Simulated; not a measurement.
# ScAl3: convergence and level of theory in optics

How far do the settings move the optical read-outs of ScAl3?

Main program and level: unnamed code; DFT, PBE, plane-wave PAW, default files, scalar-relativistic, independent-particle optical response without local fields.

**1. The structure**

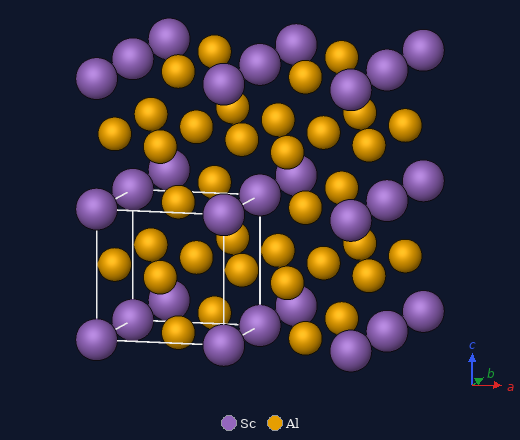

Start, viewed slightly off an axis; scandium purple, aluminium orange. 2×2×2 cells are drawn. Some periodic images of atoms are drawn too.

**2. Spectrum**

The spectrum is a sum over vertical transitions between filled and empty bands at the fixed density, so many empty bands are needed.

The input, input.yaml:

```yaml
crystal:
  lattice:
    - [4.08780657, 0.0, 0.0]
    - [0.0, 4.08780657, 0.0]
    - [0.0, 0.0, 4.08780657]
  atoms:
    - { symbol: Sc, position: [0.0, 0.0, 0.0] }
    - { symbol: Al, position: [0.5, 0.5, 0.0] }
    - { symbol: Al, position: [0.0, 0.5, 0.5] }
    - { symbol: Al, position: [0.5, 0.0, 0.5] }
kpoints:
  mp_grid: { grid: [7, 7, 7] }
scf:
  occupations: { method: fermi_dirac, width: 0.1 }
hamiltonian:
  xc: pbe
  pseudopotentials: { kind: paw }
output:
  optics:
    e_range: [0, 30]
    de: 0.05
    sigma: 0.1
    drude_damping: 0.2
    nscf_kmesh: { grid: [10, 10, 10] }
    bands: auto
```

The run is started by

```
$ dft run input.yaml --threads 2 --pin off --max-ram 5120MiB --backend cpu --events-out ev --progress --plain --runs-dir out
```

Numbers of over 12 decimals in the logs are rounded to 6 here.

Log:

```text
[...]
Crystal: 4 atoms, lattice volume = 68.308 Å³
Basis set: ecut = 420 eV, 1357 PW (Γ)
Bands: 14, of which v1, the nominal top of the filled ones, is band 10 counted from 1 (9 counted from 0)
[...]
Space group: Pm-3m (ITA 221), of the structure as read, at distance tolerance 4.1e-5 Å
k-points: 20 of 343
[...]
SCF 1 converged in 8 iterations: F = -3750.154634 eV  dr2 = 5.43e-13
[...]
SCF converged after 8 iterations
Free energy (F): -3750.154634 eV
[...]
Fermi energy:    9.195223 eV
[...]
(head of the table of spectra)
# intraband_term = drude
# n_periodic_directions = 3
# eps1_interband_at_0(xx yy zz xy xz yz) = 73.190584 73.190584 73.190584 0.000000 0.000000 0.000000
# eps1_interband_at_0_completed(xx yy zz) = 73.199258 73.199258 73.199258
# k_sum = mesh_cells
# eps2_relative_error = 0.0026
# drude_weight_relative_error = 0.0013
# eps1_interband_at_0_relative_error = 0.0125
# f_sum_interband_n_eff(xx yy zz) = 14.443520 14.443520 14.443520
# f_sum_interband_n_eff_momentum_only(xx yy zz) = 12.715293 12.715293 12.715293
# fermi_ev = 9.250595
# fermi_mp_grid = 10 10 10
# fermi_mp_shift = 0 0 0
# occupation_method = fermi_dirac
# smearing_width_ev = 1e-1
# drude_damping_ev = 2e-1
# drude_plasma_energy_squared_ev2(xx yy zz xy xz yz) = 32.747372 32.747372 32.747372 0.000000 0.000000 0.000000
# drude_plasma_energy_ev(xx yy zz) = 5.722532 5.722532 5.722532
# f_sum_intraband_n_eff(xx yy zz) = 1.622306 1.622306 1.622306
# f_sum_n_eff(xx yy zz) = 16.065826 16.065826 16.065826 of n_electrons = 20.000000
```

Elapsed: 37 s, on 2 threads of Arm Neoverse V1, shared host; peak memory 1.2 GiB.

Numbers from this step:

- main peak of the optical conductivity above 1 eV, first axis: 2.007 eV
- centre of weight of the strongest loss peak in the window: 14.95 eV
- Drude plasma energy, first axis: 5.723 eV
- bands summed: 58
- spectra valid up to: 32.56 eV
- program's estimate of the k-sum error in Im epsilon: 0.26 %
- electrons in the f-sum: 16.07

The Im ε, any direction has structure finer than the step of the table below, so its rows give means over 2.5 eV, whole bins alone (the curve runs from 0.3 to 30 eV). Peaks (eV: height): 1.95: 41.9.

Im ε, any direction against photon energy; means over each step:

```csv
photon energy (eV),"Im ε, any direction"
2.5,24.9
5.0,10.0
7.5,1.65
10.0,0.366
12.5,0.129
15.0,0.0679
17.5,0.0574
20.0,0.0388
22.5,0.0360
25.0,0.0291
27.5,0.187
```

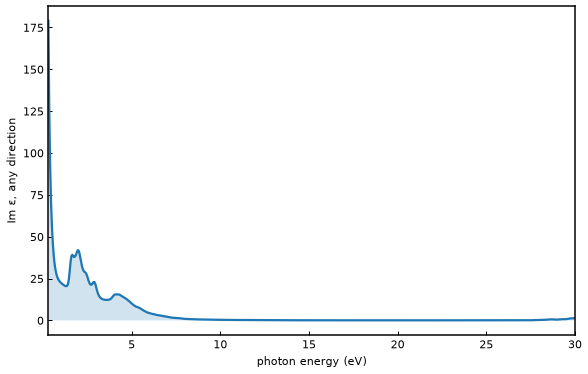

Im ε, any direction against photon energy.

**3. Functional PBEsol**

Another local or semilocal functional on the same cell shows how much of the result is the choice of functional.

This step: DFT, PBEsol, plane-wave PAW, default files, scalar-relativistic, independent-particle optical response without local fields.

Edit input.yaml of step 2 so:

```diff
@@ -15,3 +15,3 @@
 hamiltonian:
-  xc: pbe
+  xc: pbesol
   pseudopotentials: { kind: paw }
```

Log:

```text
[...]
Crystal: 4 atoms, lattice volume = 68.308 Å³
Basis set: ecut = 420 eV, 1357 PW (Γ)
Bands: 14, of which v1, the nominal top of the filled ones, is band 10 counted from 1 (9 counted from 0)
[...]
k-points: 20 of 343
[...]
SCF 1 converged in 8 iterations: F = -3686.927046 eV  dr2 = 6.87e-13
[...]
SCF converged after 8 iterations
Free energy (F): -3686.927046 eV
[...]
Fermi energy:    9.112881 eV
[...]
(head of the table of spectra)
# intraband_term = drude
# n_periodic_directions = 3
[...]
# eps1_interband_at_0_completed(xx yy zz) = 74.272634 74.272634 74.272634
# k_sum = mesh_cells
# eps2_relative_error = 0.0026
# drude_weight_relative_error = 0.0013
# eps1_interband_at_0_relative_error = 0.0127
# f_sum_interband_n_eff(xx yy zz) = 14.442836 14.442836 14.442836
# f_sum_interband_n_eff_momentum_only(xx yy zz) = 12.738331 12.738331 12.738331
# fermi_ev = 9.168381
# fermi_mp_grid = 10 10 10
# fermi_mp_shift = 0 0 0
# occupation_method = fermi_dirac
# smearing_width_ev = 1e-1
# drude_damping_ev = 2e-1
[...]
# drude_plasma_energy_ev(xx yy zz) = 5.720486 5.720486 5.720486
# f_sum_intraband_n_eff(xx yy zz) = 1.621147 1.621147 1.621147
# f_sum_n_eff(xx yy zz) = 16.063983 16.063983 16.063983 of n_electrons = 20.000000
```

Run time: 37 s. Hardware: 2 threads; peak memory 1.2 GiB; 72 s of CPU time.

This step gave:

| Item | Value |
| --- | --- |
| main peak of the optical conductivity above 1 eV, first axis | 1.998 eV |
| centre of weight of the strongest loss peak in the window | 14.94 eV |
| Drude plasma energy, first axis | 5.720 eV |
| spectra valid up to | 32.53 eV |
| electrons in the f-sum | 16.06 |

The Im ε has structure finer than the step of the table below, so its rows give means over 2.5 eV, whole bins alone (the curve runs from 0.3 to 30 eV). Peaks (eV: height): base run 1.95: 41.9; functional PBEsol 1.95: 41.9.

The runs together. The Im ε by photon energy; means over each step:

```csv
photon energy (eV),base run,functional PBEsol
2.5,24.9,24.9
5.0,10.0,10.0
7.5,1.65,1.65
10.0,0.366,0.366
12.5,0.129,0.129
15.0,0.0679,0.0684
17.5,0.0574,0.0579
20.0,0.0388,0.0394
22.5,0.0360,0.0364
25.0,0.0291,0.0293
27.5,0.187,0.216
```

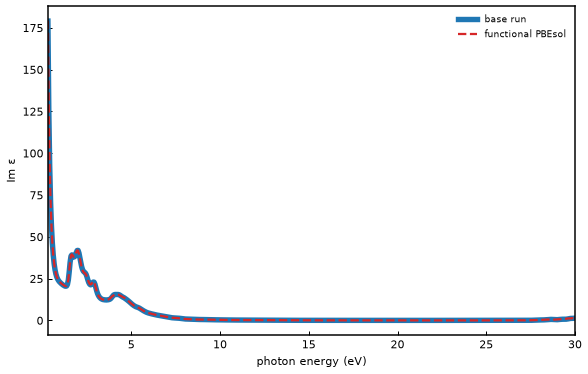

Im ε against photon energy.

The conductivity's main peak above 1 eV goes from 2.01 to 2.00 eV, the Drude plasma energy along the first axis stays at 5.72 eV and the centre of weight of the strongest loss peak hardly moves (14.95 to 14.94 eV), at about the same cost.

**4. Line shape, Fermi-Dirac derivative**

The broadening is typed; it stands in for lifetimes and for the finite mesh, and it sets peak heights.

This step: DFT, PBE, plane-wave PAW, default files, scalar-relativistic, independent-particle optical response without local fields.

Edit input.yaml of step 3 so:

```diff
@@ -15,3 +15,3 @@
 hamiltonian:
-  xc: pbesol
+  xc: pbe
   pseudopotentials: { kind: paw }
@@ -21,3 +21,4 @@
     de: 0.05
-    sigma: 0.1
+    sigma: 0.05
+    scheme: fermi_dirac
     drude_damping: 0.2
```

Log:

```text
[...]
Crystal: 4 atoms, lattice volume = 68.308 Å³
Basis set: ecut = 420 eV, 1357 PW (Γ)
Bands: 14, of which v1, the nominal top of the filled ones, is band 10 counted from 1 (9 counted from 0)
[...]
k-points: 20 of 343
[...]
SCF 1 converged in 8 iterations: F = -3750.154634 eV  dr2 = 5.43e-13
[...]
SCF converged after 8 iterations
Free energy (F): -3750.154634 eV
[...]
Fermi energy:    9.195223 eV
[...]
(head of the table of spectra)
# intraband_term = drude
# n_periodic_directions = 3
[...]
# eps1_interband_at_0_completed(xx yy zz) = 68.461580 68.461580 68.461580
# k_sum = mesh_cells
# eps2_relative_error = 0.0041
# drude_weight_relative_error = 0.0013
# eps1_interband_at_0_relative_error = 0.0123
# f_sum_interband_n_eff(xx yy zz) = 14.443520 14.443520 14.443520
# f_sum_interband_n_eff_momentum_only(xx yy zz) = 12.715293 12.715293 12.715293
# fermi_ev = 9.250595
# fermi_mp_grid = 10 10 10
# fermi_mp_shift = 0 0 0
# occupation_method = fermi_dirac
# smearing_width_ev = 1e-1
# drude_damping_ev = 2e-1
[...]
# drude_plasma_energy_ev(xx yy zz) = 5.722532 5.722532 5.722532
# f_sum_intraband_n_eff(xx yy zz) = 1.622306 1.622306 1.622306
# f_sum_n_eff(xx yy zz) = 16.065826 16.065826 16.065826 of n_electrons = 20.000000
```

Elapsed: 48 s, on 2 threads; peak memory 1.1 GiB.

This step gave:

* main peak of the optical conductivity above 1 eV, first axis: 2.008 eV
* centre of weight of the strongest loss peak in the window: 14.95 eV
* Drude plasma energy, first axis: 5.723 eV
* spectra valid up to: 32.36 eV
* program's estimate of the k-sum error in Im epsilon: 0.41 %
* electrons in the f-sum: 16.07

The Im ε has structure finer than the step of the table below, so its rows give means over 2 eV, whole bins alone (the curve runs from 0.3 to 30 eV). Peaks (eV: height): base run 1.9: 41.9; line shape, Fermi-Dirac derivative 1.9: 41.3.

The runs together. The Im ε by photon energy; means over each step:

```csv
photon energy (eV),base run,"line shape, Fermi-Dirac derivative"
2,28.7,28.7
4,13.7,13.7
6,5.05,5.06
8,1.05,1.05
10,0.361,0.361
12,0.153,0.153
14,0.0802,0.0802
16,0.0664,0.0664
18,0.0506,0.0506
20,0.0387,0.0387
22,0.0374,0.0374
24,0.0298,0.0298
26,0.0292,0.0292
28,0.285,0.286
```

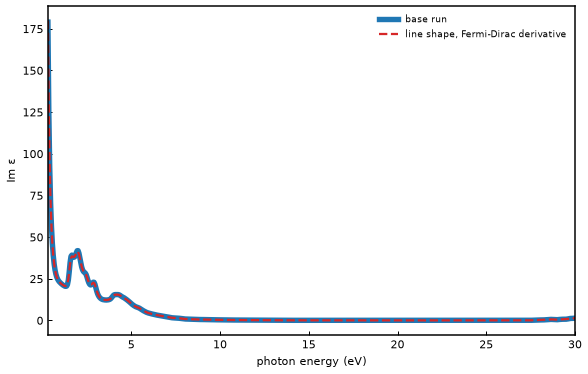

Im ε, plotted against photon energy.

The conductivity's main peak above 1 eV stays at 2.01 eV, the Drude plasma energy along the first axis stays at 5.72 eV and the centre of weight of the strongest loss peak stays at 15.0 eV, at 1.3 times the base run's time.

**5. All-electron LAPW**

The same functional with all electrons and no frozen core.

This step: DFT, PBE, all-electron LAPW, scalar-relativistic, independent-particle optical response without local fields.

input.yaml, the sections that differ from step 4:

```yaml
hamiltonian:
  xc: pbe
  pseudopotentials: { kind: all_electron, lapw: {} }
output:
  optics:
    e_range: [0, 20]
    de: 0.05
    sigma: 0.1
    drude_damping: 0.2
    nscf_kmesh: { grid: [13, 13, 13] }
    bands: { spectra_wanted_up_to: 20 }
# crystal, kpoints, scf: as in step 4
```

Log:

```text
[...]
Crystal: 4 atoms, lattice volume = 68.308 Å³
Basis set: ecut = 211.597053467773 eV, 461 PW (Γ), exchange–correlation at level 2
Bands: 27, of which v1, the nominal top of the filled ones, is band 22 counted from 1 (21 counted from 0)
[...]
k-points: 20 of 343
[...]
SCF 1 converged in 11 iterations: F = -40619.966314 eV  dr2 = 4.02e-12
[...]
SCF converged after 11 iterations
Free energy (F): -40619.966314 eV
[...]
Fermi energy:    10.663225 eV
[...]
(head of the table of spectra)
# intraband_term = drude
# n_periodic_directions = 3
[...]
# f_sum_interband_n_eff(xx yy zz) = 18.328644 18.328644 18.328644
# fermi_ev = 10.711281
# fermi_mp_grid = 13 13 13
# fermi_mp_shift = 0 0 0
# occupation_method = fermi_dirac
# smearing_width_ev = 1e-1
# intraband_participation_number = 550.911382 of 2197 mesh points
# intraband_mesh_spread = 0.711514
# drude_damping_ev = 2e-1
[...]
# drude_plasma_energy_ev(xx yy zz) = 5.629063 5.629063 5.629063
# intraband_mesh_error_estimate(xx yy zz lowest highest) = -0.024614 -0.024614 -0.024614 -0.024614 -0.024614
# f_sum_intraband_n_eff(xx yy zz) = 1.569743 1.569743 1.569743
# f_sum_n_eff(xx yy zz) = 19.899260 19.899260 19.899260 of n_electrons = 44.000000
# n_bands = 66
# n_bands_set_by = photon_energy
# valid_up_to_ev = 30.121316
```

Elapsed: 46 s, on 2 threads; peak memory 0.47 GiB; 90 s of CPU time.

Read-outs, printed or worked out from the files:

```
centre of weight of the strongest loss peak in the window : 14.97 eV
Drude plasma energy, first axis                           : 5.629 eV
bands summed                                              : 66
spectra valid up to                                       : 30.12 eV
electrons in the f-sum                                    : 19.90
```

The sum runs over mesh points 0.12 Å⁻¹ apart with no interpolation, so peaks are partly noise of the mesh, and the Drude plasma energy, a sum over the Fermi surface, isn't converged.

The runs together. Im ε against photon energy; read off at these points:

```csv
photon energy (eV),base run,all-electron LAPW
1.90,40.6,48.0
1.95,41.9,45.2
2.50,26.1,32.9
5.00,10.1,11.8
7.50,1.45,1.69
10.00,0.373,0.404
12.50,0.120,0.119
15.00,0.0660,0.0732
17.50,0.0580,0.0535
20.00,0.0373,0.0308
22.50,0.0399,-
25.00,0.0318,-
27.50,0.0787,-
30.00,1.37,-
```

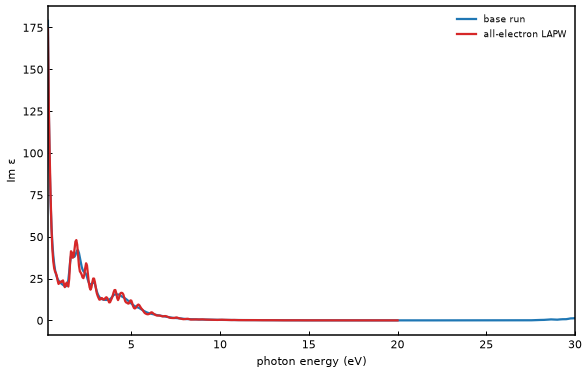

Im ε against photon energy.

The Drude plasma energy along the first axis goes from 5.72 to 5.63 eV and the centre of weight of the strongest loss peak stays at 15.0 eV, at about the same cost. Part of this change is the error of a sum at mesh points without interpolation, not the method.

**6. Norm-conserving files**

Norm-conserving potentials need a higher cutoff and treat the core region otherwise than PAW, so they check the potentials.

This step: DFT, PBE, plane waves, norm-conserving files, scalar-relativistic, independent-particle optical response without local fields.

input.yaml, the sections that differ from step 5:

```yaml
hamiltonian:
  xc: pbe
  pseudopotentials: { kind: nc }
output:
  optics:
    e_range: [0, 30]
    de: 0.05
    sigma: 0.1
    drude_damping: 0.2
    nscf_kmesh: { grid: [10, 10, 10] }
    bands: auto
# crystal, kpoints, scf: as in step 5
```

Log:

```text
[...]
Crystal: 4 atoms, lattice volume = 68.308 Å³
Basis set: ecut = 1061.244064 eV, 5377 PW (Γ)
Bands: 14, of which v1, the nominal top of the filled ones, is band 10 counted from 1 (9 counted from 0)
[...]
k-points: 20 of 343
[...]
SCF 1 converged in 7 iterations: F = -1820.582882 eV  dr2 = 5.92e-9
[...]
SCF converged after 7 iterations
Free energy (F): -1820.582882 eV
[...]
Fermi energy:    9.176196 eV
[...]
(head of the table of spectra)
# intraband_term = drude
# n_periodic_directions = 3
[...]
# eps1_interband_at_0_completed(xx yy zz) = 73.285202 73.285202 73.285202
# k_sum = mesh_cells
# eps2_relative_error = 0.0026
# drude_weight_relative_error = 0.0013
# eps1_interband_at_0_relative_error = 0.0130
# f_sum_interband_n_eff(xx yy zz) = 14.569490 14.569490 14.569490
# f_sum_interband_n_eff_momentum_only(xx yy zz) = 20.088655 20.088655 20.088655
# fermi_ev = 9.231783
# fermi_mp_grid = 10 10 10
# fermi_mp_shift = 0 0 0
# occupation_method = fermi_dirac
# smearing_width_ev = 1e-1
# drude_damping_ev = 2e-1
[...]
# drude_plasma_energy_ev(xx yy zz) = 5.726521 5.726521 5.726521
# f_sum_intraband_n_eff(xx yy zz) = 1.624569 1.624569 1.624569
# f_sum_n_eff(xx yy zz) = 16.194058 16.194058 16.194058 of n_electrons = 20.000000
```

It took 77 s on 2 threads; peak memory 1.4 GiB; 2.6 min of CPU time.

This step gave:

- main peak of the optical conductivity above 1 eV, first axis: 2.009 eV
- centre of weight of the strongest loss peak in the window: 14.96 eV
- Drude plasma energy, first axis: 5.727 eV
- bands summed: 58
- spectra valid up to: 32.57 eV
- program's estimate of the k-sum error in Im epsilon: 0.26 %
- electrons in the f-sum: 16.19

The Im ε has structure finer than the step of the table below, so its rows give means over 2.5 eV, whole bins alone (the curve runs from 0.3 to 30 eV). Peaks (eV: height): base run 1.95: 41.9; norm-conserving files 2.00: 41.9.

The runs together. Im ε against photon energy; means over each step:

```csv
photon energy (eV),base run,norm-conserving files
2.5,24.9,24.9
5.0,10.0,10.1
7.5,1.65,1.65
10.0,0.366,0.364
12.5,0.129,0.126
15.0,0.0679,0.0646
17.5,0.0574,0.0541
20.0,0.0388,0.0360
22.5,0.0360,0.0329
25.0,0.0291,0.0256
27.5,0.187,0.185
```

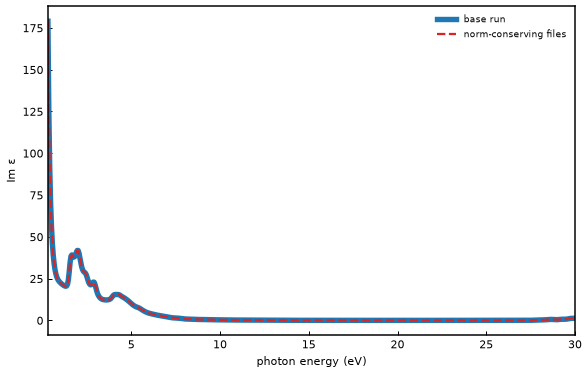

Im ε against photon energy.

The conductivity's main peak above 1 eV stays at 2.01 eV, the Drude plasma energy along the first axis hardly moves (5.723 to 5.727 eV) and the centre of weight of the strongest loss peak stays at 15.0 eV, at 2.1 times the base run's time.

**7. A changed input**

In this try the input is made faulty on purpose, to show what that does.

This step: DFT, PBE, plane-wave PAW, default files, scalar-relativistic, independent-particle optical response without local fields.

input.yaml, the sections that differ from step 6:

```yaml
crystal:
  lattice:
    - [4.08780657, 0.0, 0.0]
    - [0.0, 4.08780657, 0.0]
    - [0.0, 0.0, 4.08780657]
  atoms:
    - { symbol: Sc, position: [0.0, 0.0, 0.0], spin: 2.0 }
    - { symbol: Al, position: [0.5, 0.5, 0.0] }
    - { symbol: Al, position: [0.0, 0.5, 0.5] }
    - { symbol: Al, position: [0.5, 0.0, 0.5] }
scf:
  occupations: { method: fermi_dirac, width: 0.1 }
  max_iter: 80
hamiltonian:
  xc: pbe
  pseudopotentials: { kind: paw }
# kpoints, output: as in step 6
```

Log:

```text
Error: inconsistent input (magnetization.spin_polarized): false but per-atom `spin:`, `per_species`, `initial_magnetization`, `magnetic_field`, or `spin_locking` is set
```

Elapsed: 0.01 s, on 2 threads; peak memory 0.09 GiB.

The run ended with an error.

The program's message: “Error: inconsistent input (magnetization.spin_polarized): false but per-atom `spin:`, `per_species`, `initial_magnetization`, `magnetic_field`, or `spin_locking` is set”

The change that led to it: crystal.atoms[0].spin = 2.0.

The base run's input doesn't have this fault.

**8. The ladder**

Missteps, static runs and runs along another axis are left out of this table.

Times are for 2 threads of Arm Neoverse V1, shared host. The series side by side:

```csv
no.,run,"Drude plasma energy, first axis (eV)",centre of weight of the strongest loss peak in the window (eV),time,memory (GiB)
1,spectrum,5.723,14.95,37 s,1.2
2,functional PBEsol,5.720,14.94,37 s,1.2
3,"line shape, Fermi-Dirac derivative",5.723,14.95,48 s,1.1
4,all-electron LAPW (k not converged),5.629,14.97,46 s,0.47
5,norm-conserving files,5.727,14.96,77 s,1.4
```

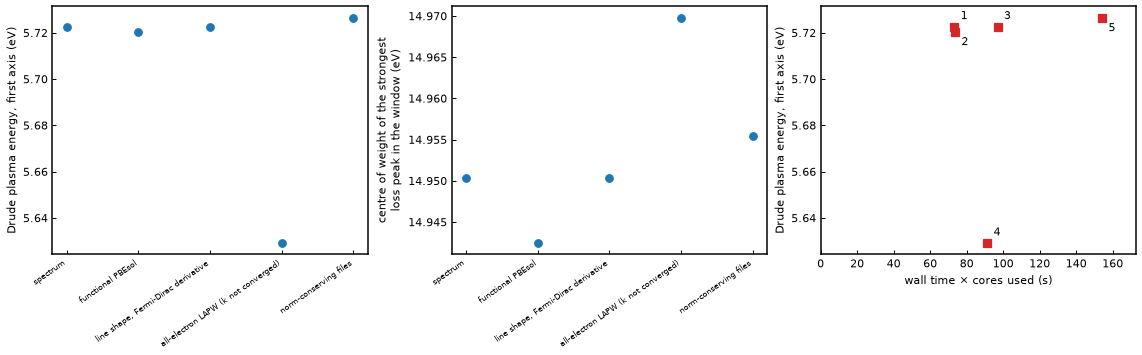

The series as plots; the last panel sets the first result against cost, with the runs numbered as in the table.

**9. Outcome**

```yaml
main_peak_of_the_optical_conductivity_above_1_ev_first_axis: 2.01 eV
drude_plasma_energy_first_axis: 5.72 eV
centre_of_weight_of_the_strongest_loss_peak_in_the_window_first_axis: 15.0 eV
```

The Drude plasma energy along the first axis, missteps apart, moves most in “all-electron LAPW” (-2 %, partly through the sum over k). It changes by under 1 % in “norm-conserving files”, “functional PBEsol” and “line shape, Fermi-Dirac derivative”. Along x the bare Drude plasma energy is 5.7 eV; Re ε first rises through zero at 1.02 eV, far lower, because interband transitions screen the carriers. Im ε is 22 there, so the loss peak at that energy is weak. Across the runs of step 8 the Drude plasma energy, first axis runs from 5.629 eV (all-electron LAPW (k not converged)) to 5.727 eV (norm-conserving files), while the wall time spans a factor of 2.1. In the base run ε includes the program's bounded estimate of what the bands above those summed add. The carriers' damping of 0.2 eV is typed, not computed; at 0.8 eV the carriers give 46 % of Im ε along the first axis; the rest comes from the sum over bands, which at low energy also holds close bands and the noise of the mesh. The Fermi-Dirac width of 0.1 eV acts as an electron temperature of 1200 K in the carriers' term.

[Logs are printed without paths, hosts, clocks, repeated set-up lines and the standing remarks that a program may print on its own settings, such as how far it seeks lower states.]

[Hosts, paths, dates, database ids (printed as entryN), source tags and the programs' standing remarks are cut or masked in the printed files.]
